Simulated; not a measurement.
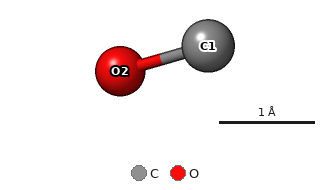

**Figure 1.** The structure as given in the input (ball-and-stick view, seen at a tilt; atoms are numbered from 1 in the order of the input). Bond lengths as drawn: C–O 1.12 Å.

# Single-point calculation of CO

CO, computed with RKS r2SCAN-D4/def2-TZVPPD.

The input adds 5 ghost centres (basis functions without nuclei or electrons, not drawn) at the places of a partner molecule, so the energy is that in the basis of the pair. The geometry: rigid move from PBE0-D4/def2-TZVP.

### The input
```yaml
crystal:
  periodic: [false, false, false]
  atoms:
    - {symbol: C, position_ang: [-0.363447, -0.100941, -2.404901]}
    - {symbol: O, position_ang: [0.298062, 0.107879, -3.288120]}
basis:
  gaussian:
    orbitals: "def2-TZVPPD.json"
    ghost_atoms:
      - {symbol: C, position_ang: [-0.118252, -0.041282, 1.027889]}
      - {symbol: Cl, position_ang: [1.427667, 0.438043, 0.301025]}
      - {symbol: H, position_ang: [-0.820783, -0.253928, 0.225524]}
      - {symbol: H, position_ang: [-0.479207, 0.778673, 1.644106]}
      - {symbol: H, position_ang: [0.046104, -0.927399, 1.636273]}
hamiltonian: {xc: r2scan, dispersion: d4}
```

Run on 4 threads of Intel Xeon, 63 GiB of memory available, shared host.

Launched with:
```bash
dft run in.yaml --threads 4 --pin off --events-out ev --progress --plain --max-ram 9574MiB
```

### Output
```
Functional definition: r2SCAN
  name "r2SCAN"
  cite "Furness, Kaplan, Ning, Perdew & Sun, J. Phys. Chem. Lett. 11, 8208 (2020) doi:10.1021/acs.jpclett.0c02405"
  cite "Furness, Kaplan, Ning, Perdew & Sun, J. Phys. Chem. Lett. 11, 9248 (2020) doi:10.1021/acs.jpclett.0c03077"
  parent r2scan
  parameter k0 = 0.174
  parameter k1 = 0.065
  parameter a1 = 4.9479
  exchange = r2scan_x(k0 = k0, k1 = k1, a1 = a1)
  correlation = r2scan_c
993 factors; their error is unknown
mean field evaluation 1: about -3081.1223 eV, gradient 3.6e1 eV
mean field evaluation 2: about -3074.3478 eV, gradient 7.2e1 eV
mean field evaluation 4: about -3083.0171 eV, gradient 8.7e-1 eV
mean field evaluation 8: about -3083.0186 eV, gradient 1.6e-2 eV
mean field -3083.01856684 eV, -113.2988425862 hartree, gradient 6.2e-5 eV, S^2 0.000000; 0 other end points of the search recorded, 0 dependent functions left out
reference -3083.01857876 eV, -113.2988430243 hartree; 7, 7 occupied and 209, 209 virtual orbitals, 993 factors
Total energy: -3083.02091885 eV, -113.2989290210 hartree
```

### Results in brief

- outcome: converged
- total energy: −3083.0209 eV
- mean-field energy: −3083.0186 eV
- dispersion energy: −0.0023 eV
- SCF solution under orbital rotations: stable
- wall time: 1.1 s (CPU time 3.4 s)
- peak memory: 0.43 GiB
